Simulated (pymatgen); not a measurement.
# Ti₃Ga seen with X-rays and with neutrons

Ti₃Ga in the cubic space group Fm3̄m, with a = 6.395 Å (computed by DFT). Both patterns were computed from this one structure by kinematic theory, for Cu Kα₁ radiation (1.5406 Å) and neutrons of 1.1545 Å (nuclear scattering alone). The axis Q = 4π sin θ/λ doesn’t depend on the wavelength, so lines of the same planes stand at the same place.

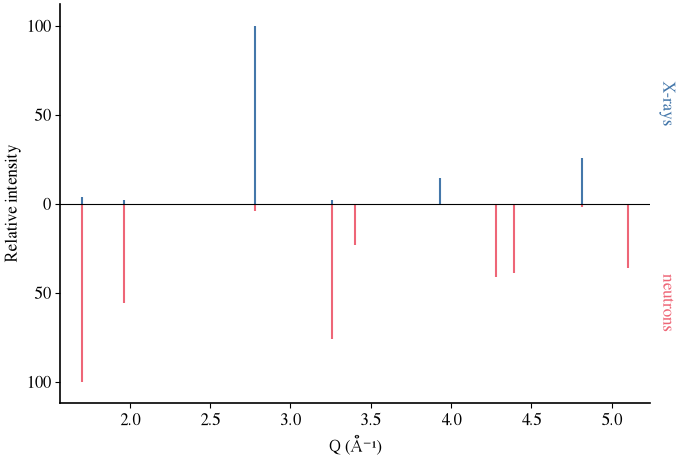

In the range that both cover, (220) (d = 2.261 Å) is the strongest line with X-rays and (111) (d = 3.692 Å) with neutrons. (111) goes from 4 % with X-rays to 100 % with neutrons. (220) goes from 100 % with X-rays to 4 % with neutrons. X-rays scatter from electrons, so Ga with 31 of them outweighs Ti with 22, and the atoms' scattering falls off towards high Q. Neutrons scatter from nuclei, without such a fall-off, and with scattering lengths that have nothing to do with the number of electrons: 7.3 fm for Ga and −3.4 fm for Ti. The negative sign of Ti means a phase opposite to that of the other nuclei. The X-ray pattern was computed with B factors of 0.8 to 0.9 Å², the neutron pattern with B factors of 1.0 to 1.2 Å². Both patterns are scaled to their strongest line in the range shown; lines under about 1 % are missing. The structure is taken as given: this run doesn't tell whether it is the form that the compound takes at room conditions.

Measured cost of the runs behind these results (pymatgen, Ti3Ga), all on 1 thread of Arm Neoverse V2, shared host:

| run | wall time |
| --- | --- |
| X-ray powder pattern | 1.3 s |
| neutron powder pattern | 1.4 s |
